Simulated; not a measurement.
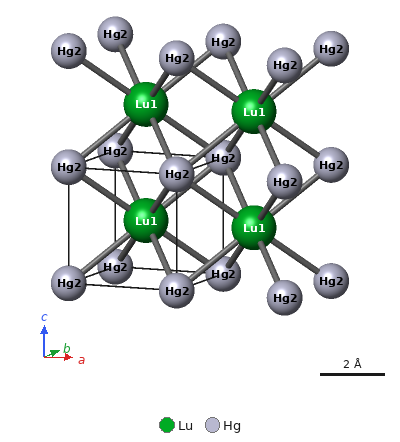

The input geometry (ball-and-stick view of the cell of the calculation, repeated 2 × 1 × 2, seen slightly off an axis; atoms are numbered from 1 in the order of the input). Near neighbours in the crystal (not all of them lie inside the picture): Lu has 8 Hg at 3.20 Å; Hg has 8 Lu at 3.20 Å.

LuHg: geometry relaxation

System: LuHg (Pm-3m, 2 atoms in the cell).
Method: DFT, LDA, all-electron LAPW, no spin polarisation.

The structure derives from an entry of the Crystallography Open Database. Figures and captions count atoms from 1; the log counts them from 0 in places.

The program's output
```
LAPW: plane waves up to 7.525 Å⁻¹, error target 1.0e-3 eV per atom; small_component_spin mean_spin; Lu in spheres of 1.576 Å, 35 of its electrons in bands, Dirac shells []; Hg in spheres of 1.533 Å, 34 of its electrons in bands, Dirac shells [] (how accurate: hamiltonian.pseudopotentials.lapw.basis_error, Limitations)
scf.n_extra_bands = 2 over 35 filled bands (N_el = 69.0): the run solves 37 bands
Engine: dft, aarch64-unknown-linux-gnu
Pseudopotentials: kind: all_electron
Pseudopotential: Lu, LAPW, valence charge 35, lapw/all_electron/scalar/gaussian/Lu, Koelling and Harmon's equation, gaussian nucleus
Pseudopotential: Hg, LAPW, valence charge 34, lapw/all_electron/scalar/gaussian/Hg, Koelling and Harmon's equation, gaussian nucleus
Functional definition: SPW92
  exchange = slater_x
  correlation = pw_c
Crystal: 2 atoms, lattice volume = 50.683 Å³
Basis set: ecut = 215.75690456918963 eV, 365 PW (Γ), exchange–correlation at level 2
Bands: 37, of which v1, the nominal top of the filled ones, is band 35 counted from 1 (34 counted from 0)
Symmetry: 48 space group operations
Space group: Pm-3m (ITA 221), of the structure as read, at distance tolerance 3.7e-5 Å
k-points: 35 of 729
Non-local potential: Lu, projectors of the file, none
Non-local potential: Hg, projectors of the file, none
Initial density: superposition of atomic densities (chi_scale 0.1, normalization cell, long waves kept (reshape's long-wave potential 0.00 eV rms))
Initial wavefunctions: plane waves of lowest kinetic energy (no species holds an atomic orbital)
Functional: x = slater, c = lda
iter 1 solved again at ethr=1.77e-4 eV; its pass at ethr=1.00e-1 eV (dr2=1.22e-1 eV) is discarded
SCF iter   1: F=—  HF=-929544.098320 eV  |F-HF|=—  |Δ(HF+E_count)|=         —  Δρ=1.66e-2  dr2=1.22e-1  ethr=1.77e-4  ⟨swp⟩=2.5  Hψ=8105  notcnv=0
preconditioner: auto → Kerker (q_TF=auto, 2.872 Å⁻¹)  [metal: Δε(μ)=0.084 eV  Ē_g=10.439 eV  σ=0.050 eV  W_gap=0.39  n_scr=18 (ndim 8)  ℏωp=30.9 eV  f_vac=0.000  D(μ)=1.73/eV (n_scr^D=18)]
SCF iter   2: F=—  HF=-929543.841833 eV  |F-HF|=—  |Δ(HF+E_count)|=   2.56e-1  Δρ=9.99e-3  dr2=1.05e-1  ethr=1.77e-4  ⟨swp⟩=3.0  Hψ=4400  notcnv=0
SCF iter   3: F=—  HF=-929543.785043 eV  |F-HF|=—  |Δ(HF+E_count)|=   5.68e-2  Δρ=8.11e-3  dr2=5.99e-2  ethr=1.52e-4  ⟨swp⟩=2.0  Hψ=4134  notcnv=0
SCF iter   4: F=—  HF=-929543.778618 eV  |F-HF|=—  |Δ(HF+E_count)|=   6.43e-3  Δρ=4.14e-3  dr2=1.75e-2  ethr=8.68e-5  ⟨swp⟩=2.0  Hψ=4016  notcnv=0
SCF iter   5: F=—  HF=-929543.771391 eV  |F-HF|=—  |Δ(HF+E_count)|=   7.23e-3  Δρ=3.27e-3  dr2=1.28e-2  ethr=2.54e-5  ⟨swp⟩=2.0  Hψ=4132  notcnv=0
SCF iter   6: F=—  HF=-929543.769609 eV  |F-HF|=—  |Δ(HF+E_count)|=   1.78e-3  Δρ=1.31e-3  dr2=2.06e-3  ethr=1.86e-5  ⟨swp⟩=2.0  Hψ=3971  notcnv=0
iter 7 solved again at ethr=1.90e-7 eV; its pass at ethr=2.98e-6 eV (dr2=1.31e-4 eV) is discarded
SCF iter   7: F=—  HF=-929543.769054 eV  |F-HF|=—  |Δ(HF+E_count)|=   5.55e-4  Δρ=4.62e-4  dr2=1.31e-4  ethr=1.90e-7  ⟨swp⟩=2.0  Hψ=6934  notcnv=0
SCF iter   8: F=—  HF=-929543.769064 eV  |F-HF|=—  |Δ(HF+E_count)|=   1.08e-5  Δρ=1.77e-4  dr2=2.38e-5  ethr=1.90e-7  ⟨swp⟩=2.0  Hψ=4132  notcnv=0
SCF iter   9: F=—  HF=-929543.769064 eV  |F-HF|=—  |Δ(HF+E_count)|=   5.77e-8  Δρ=4.77e-5  dr2=1.91e-6  ethr=3.44e-8  ⟨swp⟩=2.0  Hψ=4132  notcnv=0
SCF iter  10: F=—  HF=-929543.769064 eV  |F-HF|=—  |Δ(HF+E_count)|=   5.40e-7  Δρ=2.49e-5  dr2=4.36e-7  ethr=2.77e-9  ⟨swp⟩=2.0  Hψ=4132  notcnv=0
SCF iter  11: F=-929543.769064 eV  HF=-929543.769064 eV  |F-HF|=1.21e-7  |Δ(HF+E_count)|=   1.23e-8  Δρ=1.03e-5  dr2=8.98e-8  ethr=6.32e-10  ⟨swp⟩=2.0  Hψ=4132  notcnv=0
SCF 1 converged in 11 iterations: F = -929543.769064 eV  dr2 = 8.98e-8
relax step   1: F+E_penalty+E_count = -929543.76906372 eV  Δ(F+E_penalty+E_count) = +0.000e0 eV  max|allowed force component| = 1.315e-31 eV/Å  Δτ_max = 0.0000 Å  P = -8.625 GPa  Ω = 50.683 Å³  (11 SCF iters, accepted)
Crystal: 2 atoms, lattice volume = 43.626 Å³
Basis set: ecut = 238.43794116304076 eV, 365 PW (Γ), exchange–correlation at level 2
Initial density: handed on by an earlier stage of this run
Initial wavefunctions: those handed on with the density
iter 1 solved again at ethr=5.92e-5 eV; its pass at ethr=1.00e-1 eV (dr2=4.09e-2 eV) is discarded
SCF iter   1: F=—  HF=-929543.973867 eV  |F-HF|=—  |Δ(HF+E_count)|=         —  Δρ=6.21e-3  dr2=4.04e-2  ethr=5.92e-5  ⟨swp⟩=3.4  Hψ=6625  notcnv=0
preconditioner: auto → Kerker (q_TF=auto, 2.945 Å⁻¹)  [metal: Δε(μ)=0.072 eV  Ē_g=11.066 eV  σ=0.050 eV  W_gap=0.31  n_scr=18 (ndim 8)  ℏωp=33.3 eV  f_vac=0.000  D(μ)=1.79/eV (n_scr^D=18)]
SCF iter   2: F=—  HF=-929543.954949 eV  |F-HF|=—  |Δ(HF+E_count)|=   1.89e-2  Δρ=3.05e-3  dr2=1.03e-2  ethr=5.85e-5  ⟨swp⟩=2.0  Hψ=4154  notcnv=0
SCF iter   3: F=—  HF=-929543.952440 eV  |F-HF|=—  |Δ(HF+E_count)|=   2.51e-3  Δρ=2.37e-3  dr2=6.56e-3  ethr=1.50e-5  ⟨swp⟩=2.0  Hψ=4131  notcnv=0
SCF iter   4: F=—  HF=-929543.950689 eV  |F-HF|=—  |Δ(HF+E_count)|=   1.75e-3  Δρ=1.25e-3  dr2=1.84e-3  ethr=9.50e-6  ⟨swp⟩=2.0  Hψ=3963  notcnv=0
iter 5 solved again at ethr=5.25e-8 eV; its pass at ethr=2.67e-6 eV (dr2=3.62e-5 eV) is discarded
SCF iter   5: F=—  HF=-929543.950590 eV  |F-HF|=—  |Δ(HF+E_count)|=   9.90e-5  Δρ=2.77e-4  dr2=3.62e-5  ethr=5.25e-8  ⟨swp⟩=2.0  Hψ=6934  notcnv=0
SCF iter   6: F=—  HF=-929543.950394 eV  |F-HF|=—  |Δ(HF+E_count)|=   1.96e-4  Δρ=1.94e-4  dr2=2.00e-5  ethr=5.25e-8  ⟨swp⟩=3.0  Hψ=4379  notcnv=0
SCF iter   7: F=—  HF=-929543.950353 eV  |F-HF|=—  |Δ(HF+E_count)|=   4.13e-5  Δρ=1.29e-4  dr2=6.61e-6  ethr=2.90e-8  ⟨swp⟩=2.0  Hψ=4132  notcnv=0
SCF iter   8: F=—  HF=-929543.950351 eV  |F-HF|=—  |Δ(HF+E_count)|=   1.17e-6  Δρ=3.80e-5  dr2=7.34e-7  ethr=9.58e-9  ⟨swp⟩=2.0  Hψ=4132  notcnv=0
SCF iter   9: F=-929543.950351 eV  HF=-929543.950351 eV  |F-HF|=4.77e-9  |Δ(HF+E_count)|=   1.72e-7  Δρ=5.49e-6  dr2=8.63e-9  ethr=1.06e-9  ⟨swp⟩=2.0  Hψ=4132  notcnv=0
SCF 2 converged in 9 iterations: F = -929543.950351 eV  dr2 = 8.63e-9
relax step   2: F+E_penalty+E_count = -929543.95035132 eV  Δ(F+E_penalty+E_count) = -1.813e-1 eV  max|allowed force component| = 1.052e-30 eV/Å  Δτ_max = 0.0000 Å  P = +1.986 GPa  Ω = 43.626 Å³  (9 SCF iters, accepted)
Crystal: 2 atoms, lattice volume = 44.793 Å³
Basis set: ecut = 234.279084582023 eV, 365 PW (Γ), exchange–correlation at level 2
iter 1 solved again at ethr=1.83e-6 eV; its pass at ethr=1.00e-1 eV (dr2=1.26e-3 eV) is discarded
SCF iter   1: F=—  HF=-929543.956316 eV  |F-HF|=—  |Δ(HF+E_count)|=         —  Δρ=1.07e-3  dr2=1.26e-3  ethr=1.83e-6  ⟨swp⟩=3.3  Hψ=6623  notcnv=0
preconditioner: auto → Kerker (q_TF=auto, 2.932 Å⁻¹)  [metal: Δε(μ)=0.059 eV  Ē_g=11.058 eV  σ=0.050 eV  W_gap=0.28  n_scr=18 (ndim 8)  ℏωp=32.8 eV  f_vac=0.000  D(μ)=1.51/eV (n_scr^D=6)]
SCF iter   2: F=—  HF=-929543.955763 eV  |F-HF|=—  |Δ(HF+E_count)|=   5.53e-4  Δρ=5.76e-4  dr2=3.94e-4  ethr=1.82e-6  ⟨swp⟩=2.0  Hψ=4132  notcnv=0
SCF iter   3: F=—  HF=-929543.955669 eV  |F-HF|=—  |Δ(HF+E_count)|=   9.40e-5  Δρ=4.19e-4  dr2=2.19e-4  ethr=5.71e-7  ⟨swp⟩=2.0  Hψ=4132  notcnv=0
SCF iter   4: F=—  HF=-929543.955616 eV  |F-HF|=—  |Δ(HF+E_count)|=   5.33e-5  Δρ=2.56e-4  dr2=8.30e-5  ethr=3.17e-7  ⟨swp⟩=2.0  Hψ=4132  notcnv=0
iter 5 solved again at ethr=9.86e-9 eV; its pass at ethr=1.20e-7 eV (dr2=6.81e-6 eV) is discarded
SCF iter   5: F=—  HF=-929543.955608 eV  |F-HF|=—  |Δ(HF+E_count)|=   7.76e-6  Δρ=8.71e-5  dr2=6.80e-6  ethr=9.86e-9  ⟨swp⟩=2.0  Hψ=6934  notcnv=0
SCF iter   6: F=—  HF=-929543.955594 eV  |F-HF|=—  |Δ(HF+E_count)|=   1.41e-5  Δρ=4.26e-5  dr2=8.76e-7  ethr=9.86e-9  ⟨swp⟩=2.0  Hψ=4132  notcnv=0
SCF iter   7: F=—  HF=-929543.955594 eV  |F-HF|=—  |Δ(HF+E_count)|=   1.09e-7  Δρ=2.21e-5  dr2=1.82e-7  ethr=1.27e-9  ⟨swp⟩=2.0  Hψ=4132  notcnv=0
SCF iter   8: F=-929543.955594 eV  HF=-929543.955594 eV  |F-HF|=6.29e-9  |Δ(HF+E_count)|=  3.49e-10  Δρ=5.04e-6  dr2=1.21e-8  ethr=2.63e-10  ⟨swp⟩=2.0  Hψ=4132  notcnv=0
SCF 3 converged in 8 iterations: F = -929543.955594 eV  dr2 = 1.21e-8
relax step   3: F+E_penalty+E_count = -929543.95559372 eV  Δ(F+E_penalty+E_count) = -5.242e-3 eV  max|allowed force component| = 9.203e-31 eV/Å  Δτ_max = 0.0000 Å  P = -0.486 GPa  Ω = 44.793 Å³  (8 SCF iters, accepted)
Crystal: 2 atoms, lattice volume = 44.558 Å³
Basis set: ecut = 235.10010667985492 eV, 365 PW (Γ), exchange–correlation at level 2
iter 1 solved again at ethr=9.23e-8 eV; its pass at ethr=1.00e-1 eV (dr2=6.37e-5 eV) is discarded
SCF iter   1: F=—  HF=-929543.955993 eV  |F-HF|=—  |Δ(HF+E_count)|=         —  Δρ=2.12e-4  dr2=4.93e-5  ethr=9.23e-8  ⟨swp⟩=4.0  Hψ=6633  notcnv=0
preconditioner: auto → Kerker (q_TF=auto, 2.935 Å⁻¹)  [metal: Δε(μ)=0.028 eV  Ē_g=11.059 eV  σ=0.050 eV  W_gap=0.14  n_scr=18 (ndim 8)  ℏωp=32.9 eV  f_vac=0.000  D(μ)=1.55/eV (n_scr^D=18)]
SCF iter   2: F=—  HF=-929543.955971 eV  |F-HF|=—  |Δ(HF+E_count)|=   2.17e-5  Δρ=1.14e-4  dr2=1.51e-5  ethr=7.14e-8  ⟨swp⟩=2.0  Hψ=4132  notcnv=0
SCF iter   3: F=—  HF=-929543.955967 eV  |F-HF|=—  |Δ(HF+E_count)|=   3.55e-6  Δρ=8.28e-5  dr2=8.46e-6  ethr=2.19e-8  ⟨swp⟩=2.0  Hψ=4132  notcnv=0
SCF iter   4: F=—  HF=-929543.955965 eV  |F-HF|=—  |Δ(HF+E_count)|=   2.06e-6  Δρ=5.00e-5  dr2=3.13e-6  ethr=1.23e-8  ⟨swp⟩=2.0  Hψ=4132  notcnv=0
iter 5 solved again at ethr=3.49e-10 eV; its pass at ethr=4.53e-9 eV (dr2=2.41e-7 eV) is discarded
SCF iter   5: F=—  HF=-929543.955965 eV  |F-HF|=—  |Δ(HF+E_count)|=   2.75e-7  Δρ=1.67e-5  dr2=2.40e-7  ethr=3.49e-10  ⟨swp⟩=2.0  Hψ=6934  notcnv=0
SCF iter   6: F=-929543.955964 eV  HF=-929543.955964 eV  |F-HF|=1.62e-8  |Δ(HF+E_count)|=   5.30e-7  Δρ=8.47e-6  dr2=3.42e-8  ethr=3.48e-10  ⟨swp⟩=2.0  Hψ=4132  notcnv=0
SCF 4 converged in 6 iterations: F = -929543.955964 eV  dr2 = 3.42e-8
relax step   4: F+E_penalty+E_count = -929543.95596442 eV  Δ(F+E_penalty+E_count) = -3.707e-4 eV  max|allowed force component| = 3.944e-31 eV/Å  Δτ_max = 0.0000 Å  P = -0.018 GPa  Ω = 44.558 Å³  (6 SCF iters, accepted)
iter 1 solved again at ethr=3.79e-12 eV; its pass at ethr=1.00e-1 eV (dr2=2.61e-9 eV) is discarded
SCF iter   1: F=—  HF=-929543.955964 eV  |F-HF|=—  |Δ(HF+E_count)|=         —  Δρ=2.11e-6  dr2=1.87e-9  ethr=5.97e-12 (applied; sched 3.79e-12)  ⟨swp⟩=6.0  Hψ=8210  notcnv=0  reapply=2
preconditioner: auto → Kerker (q_TF=auto, 2.935 Å⁻¹)  [metal: Δε(μ)=0.031 eV  Ē_g=11.060 eV  σ=0.050 eV  W_gap=0.16  n_scr=18 (ndim 8)  ℏωp=32.9 eV  f_vac=0.000  D(μ)=1.54/eV (n_scr^D=6)]
SCF iter   2: F=-929543.955964 eV  HF=-929543.955964 eV  |F-HF|=8.15e-9  |Δ(HF+E_count)|=   5.36e-9  Δρ=1.60e-6  dr2=8.70e-10  ethr=4.79e-12 (applied; sched 2.70e-12)  ⟨swp⟩=2.9  Hψ=4226  notcnv=0
SCF 5 converged in 2 iterations: F = -929543.955964 eV  dr2 = 8.70e-10
relax step   5: F+E_penalty+E_count = -929543.95596421 eV  Δ(F+E_penalty+E_count) = +2.083e-7 eV  max|allowed force component| = 5.259e-31 eV/Å  Δτ_max = 0.0000 Å  P = -0.018 GPa  Ω = 44.558 Å³  stress off target by 1.80e-2 GPa  SCF on the basis re-selected at this cell (its energy is not comparable with the rows above)  (2 SCF iters)
```

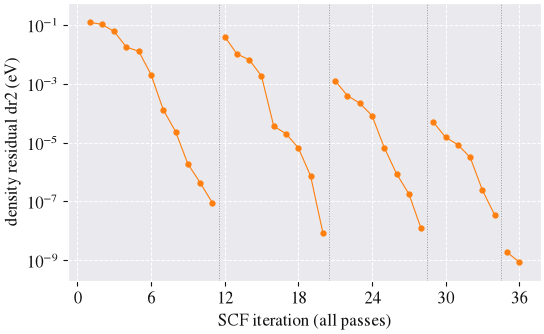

Convergence of the self-consistent field: density residual dr2 against the SCF iteration. The dotted lines part the SCF passes of the relaxation: geometry steps, rejected trials and re-solves on a re-selected basis. The 5 passes take 2 to 11 iterations each, 36 in all.

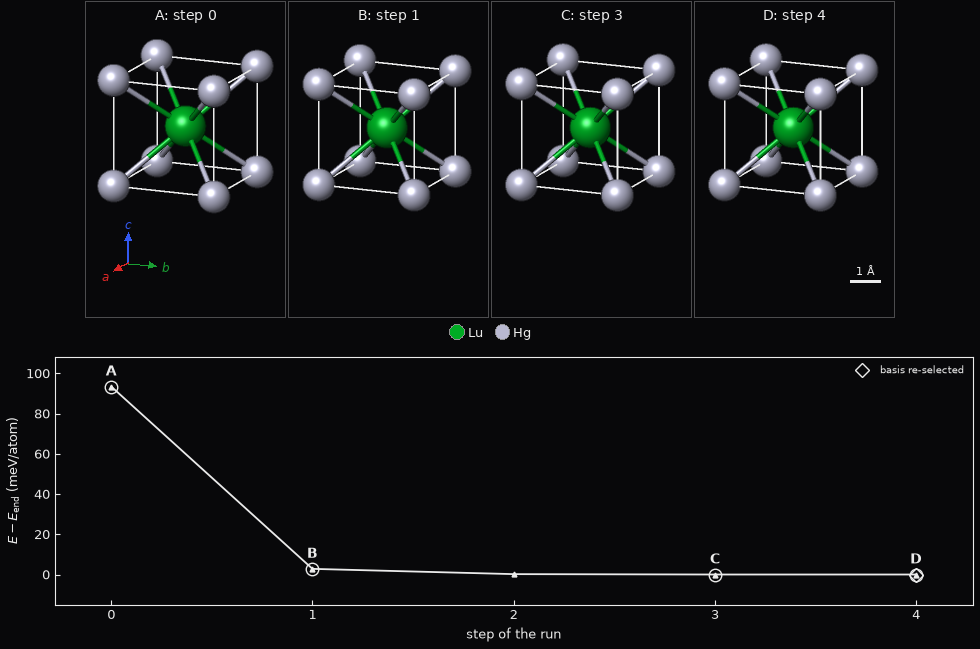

Frames of the relaxation (ball-and-stick view of the cell of the calculation, seen slightly off an axis) above the curves, on which the letters mark them (the first geometry is step 0 here and step 1 in the log).

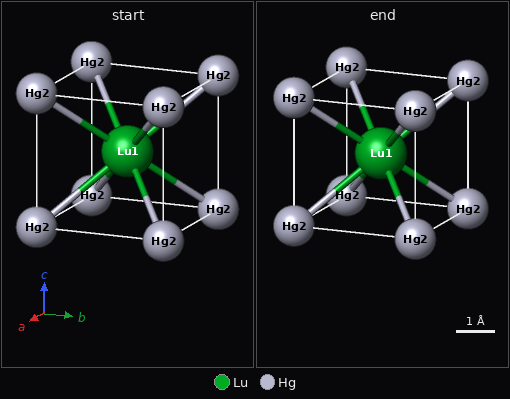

Before (left) and after (right) the relaxation, at one scale (ball-and-stick view of the cell of the calculation, seen slightly off an axis). The energy falls by 93.4 meV per atom in 3 geometry steps. All forces vanish by symmetry, so only the cell relaxes. The pressure goes from −8.62 to −0.02 GPa. The atoms keep their places relative to the cell (all moves are under 0.005 Å). The volume changes by −12.1 %, with a = b = c 3.701 → 3.545 Å (−4.2 %). Among the contacts that change: Lu1–Hg2 3.205 → 3.070 Å. The space group stays Pm-3m (No. 221). A last SCF at the same geometry on a re-selected plane-wave basis shifts the energy by next to nothing (0.0 meV per atom). (Atoms are counted from 1 in the order of the input.)

```
basis re-selected at this cell: Δ(F+E_penalty+E_count) = +2.083e-7 eV, ΔP = +0.000 GPa vs the last step (what re-selecting the basis moved, after the strain that the cell walked since its last selection, with what the two solves' SCF thresholds leave and, on support functions, any second-order correction that the steps lacked; it is no measure of the basis error at this ecutwfc). This SCF's stress stands 1.80e-2 GPa from its target on what of the cell is left free (relax.cell.stress_tol is 5.00e-2 GPa) and its largest allowed force component is 5.26e-31 eV/Å (relax.f_tol is 5.00e-3 eV/Å): within both
SCF converged after 2 iterations
Free energy (F): -929543.955964 eV
Harris-Foulkes:  -929543.955964 eV  (|F-HF|=8.15e-9)
Internal energy: -929543.943344 eV  (E = F + TS)
E sigma→0 (E₀):  -929543.949654 eV
Entropy (-TS):   -0.012620 eV (-6.310 meV/atom)
Fermi energy:    20.011733 eV
--- Per-component energies (eV) ---
  E_band       = -2869.481833
  E_kinetic    = 1049358.359773
  E_xc         = -17811.448376
  E_electrostatic = -1961090.854741  (all electrons and nuclei)
  E_smearing   = -0.012620  (= −TS)
  E_closure    = 0.000000  (closes the sum)
  E_atoms      = -929536.719700  (free atoms, spherical and without spin; not in F)
  Σ components = -929543.955964   (vs F -929543.955964, Δ=0.00e0)
  Basis errors (estimates in eV, not in F): energy 3.4e-4 per atom: plane waves 2.9e-4 (1.6e-4 summed), levels above the bands 1.6e-14, relativity 1.0e-8, radial functions 4.7e-5, core shells 1.5e-6; eigenvalues (radial functions only) 1.0e-6; not estimated: angular momenta, meshes, grids; target (lapw.basis_error) 1.0e-3; muffin-tin radii Lu 1.510 Å, Hg 1.469 Å
--- Forces (eV/Å), atoms counted from 1 ---
  atom   1  Lu    -0.00000000    -0.00000000     0.00000000
  atom   2  Hg     0.00000000    -0.00000000    -0.00000000
  max |Σ_I F_I| component: 1.05e-30 eV/Å
--- Stress (GPa, compression-positive) ---
       -0.018028      -0.000000       0.000000
       -0.000000      -0.018028       0.000000
        0.000000       0.000000      -0.018028
  P = ⅓ Tr σ = -0.0180 GPa (-0.180 kbar)
--- Relaxed structure (4 steps of the walk, 4 accepted, 1 SCFs on fresh bases) ---
  F+E_penalty+E_count = -929543.95596421 eV   max|allowed force component| = 5.259e-31 eV/Å   (the final SCF, on the basis selected at the relaxed cell)
  cell:  # Å, volume = 44.5584 Å³
    - [3.545221157138259, -9.168229006093403e-34, 2.8888949165808538e-34]
    - [-7.242299061706168e-34, 3.545221157138259, 2.246918268451775e-34]
    - [-2.246918268451775e-34, 2.246918268451775e-34, 3.545221157138259]
  atoms:
    - { symbol: Lu, position: [0.49999999999999994, 0.49999999999999994, 0.49999999999999994] }
    - { symbol: Hg, position: [3.697798954122117e-49, 1.3010473431152885e-35, 1.3010473431152762e-35] }
```

Trajectory as extended XYZ (Å, eV, eV/Å), 5 frames, from step=1 to step=5
```
2
Lattice="3.7007 0.0000 0.0000 0.0000 3.7007 0.0000 0.0000 0.0000 3.7007" Properties=species:S:1:pos:R:3:forces:R:3 step=1 energy=-929543.76906 pressure_GPa=-8.62
Lu    1.8504    1.8504    1.8504    0.0000   0.0000   0.0000
Hg    0.0000    0.0000    0.0000    0.0000   0.0000   0.0000
2
Lattice="3.5203 0.0000 0.0000 0.0000 3.5203 0.0000 0.0000 0.0000 3.5203" Properties=species:S:1:pos:R:3:forces:R:3 step=2 energy=-929543.95035 pressure_GPa=1.99
Lu    1.7602    1.7602    1.7602    0.0000   0.0000   0.0000
Hg    0.0000    0.0000    0.0000    0.0000   0.0000   0.0000
2
Lattice="3.5514 0.0000 0.0000 0.0000 3.5514 0.0000 0.0000 0.0000 3.5514" Properties=species:S:1:pos:R:3:forces:R:3 step=3 energy=-929543.95559 pressure_GPa=-0.49
Lu    1.7757    1.7757    1.7757    0.0000   0.0000   0.0000
Hg    0.0000    0.0000    0.0000    0.0000   0.0000   0.0000
2
Lattice="3.5452 0.0000 0.0000 0.0000 3.5452 0.0000 0.0000 0.0000 3.5452" Properties=species:S:1:pos:R:3:forces:R:3 step=4 energy=-929543.95596 pressure_GPa=-0.02
Lu    1.7726    1.7726    1.7726    0.0000   0.0000   0.0000
Hg    0.0000    0.0000    0.0000    0.0000   0.0000   0.0000
2
Lattice="3.5452 0.0000 0.0000 0.0000 3.5452 0.0000 0.0000 0.0000 3.5452" Properties=species:S:1:pos:R:3:forces:R:3 step=5 energy=-929543.95596 pressure_GPa=-0.02
Lu    1.7726    1.7726    1.7726    0.0000   0.0000   0.0000
Hg    0.0000    0.0000    0.0000    0.0000   0.0000   0.0000
```

The run was set up as follows.

Input file
```yaml
crystal:
  lattice:
    - [3.7007299438, 0.0, 0.0]
    - [0.0, 3.7007299438, 0.0]
    - [0.0, 0.0, 3.7007299438]
  atoms:
    - { symbol: Lu, position: [0.5, 0.5, 0.5] }
    - { symbol: Hg, position: [0.0, 0.0, 0.0] }
kpoints:
  mp_grid: { grid: [9, 9, 9] }
scf:
  occupations: { method: fermi_dirac, width: 0.05 }
  n_extra_bands: 2
hamiltonian:
  xc: lda
  pseudopotentials: { kind: all_electron, lapw: { basis_error: 0.001 } }
output:
  forces: true
  stress: true
relax:
  f_tol: 0.005
  max_steps: 80
  cell: {}
```

Launched with:
```bash
dft run input.yaml --threads 1 --pin off --max-ram 2048MiB --backend cpu --events-out ev --progress --plain --runs-dir out
```

Summary

```tsv
quantity	value
outcome	converged
space group (tolerance 0.01 Å)	Pm-3m (221)
electrons in bands (core shells apart)	69
free energy	−929543.9560 eV
Fermi energy	20.012 eV
pressure	−0.02 GPa
final volume	44.56 Å³
largest force (length of the vector) at the end	under 0.001 eV/Å
final cell	a = 3.545 Å, b = 3.545 Å, c = 3.545 Å, α = 90.00°, β = 90.00°, γ = 90.00°
hardware	1 thread of an Arm (aarch64) CPU, shared host
wall time	60 s
peak memory	0.35 GiB
```

Settings chosen away from the usual ones: scf.n_extra_bands = 2. Spin–orbit coupling is left out, which matters for Hg.
